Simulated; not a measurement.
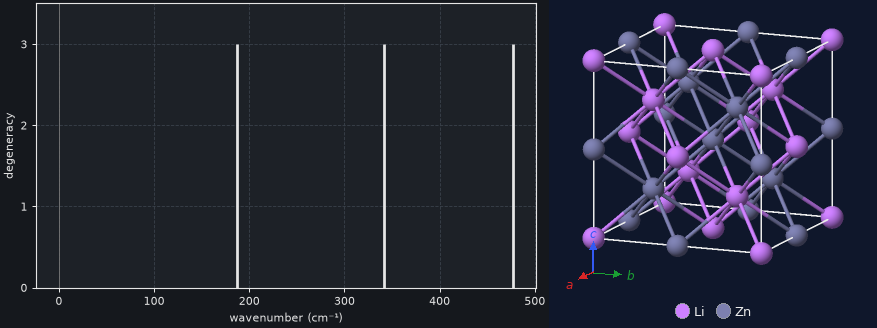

The picture above shows the zone-centre optical phonon frequencies (the three acoustic modes are left out) for LiZn, space group Fd-3m (No. 227). The conventional cell is drawn beside the plot.

Starting cell:
```
CELL_PARAMETERS angstrom
0.00000 2.90401 2.90401
2.90401 0.00000 2.90401
2.90401 2.90401 0.00000
ATOMIC_POSITIONS crystal
Li 0.50000 0.50000 0.50000
Li 0.75000 0.75000 0.75000
Zn 0.00000 0.00000 0.00000
Zn 0.25000 0.25000 0.25000
```

Calculation: harmonic phonon frequencies at the zone centre with atoms at rest in the given cell, without the long-range term of polar modes, the three translations left out, imaginary frequencies are negative; plane waves with PAW datasets, Γ-centred k mesh. Level: PBEsol, no spin polarisation.

wave cutoff 420 eV; k mesh 12×12×12; occupations Fermi–Dirac; smearing width 0.15 eV; pressure 8 GPa; phonon method linear response.

**What do the frequencies say about stability?**

No frequency is imaginary, so the structure is stable to these displacements (zone-boundary modes weren't tested here).

**Where does the highest mode lie?**

The highest mode lies at 477.1 cm⁻¹.

**List the optical modes with their degeneracies.**

187.3 (×3), 341.4 (×3), 477.1 (×3) cm⁻¹.

Keep in mind: metal sensitive to the k mesh.

Time and hardware: the PBEsol phonon run behind this took 58 s on one thread of Arm Neoverse V1, with a peak memory of 0.82 GiB. The command was `dft run input.yaml --threads 1 --pin off --max-ram 3072MiB --backend cpu --events-out ev --progress --plain --runs-dir out`. The host was shared, so the time is rough. The program was a development build.
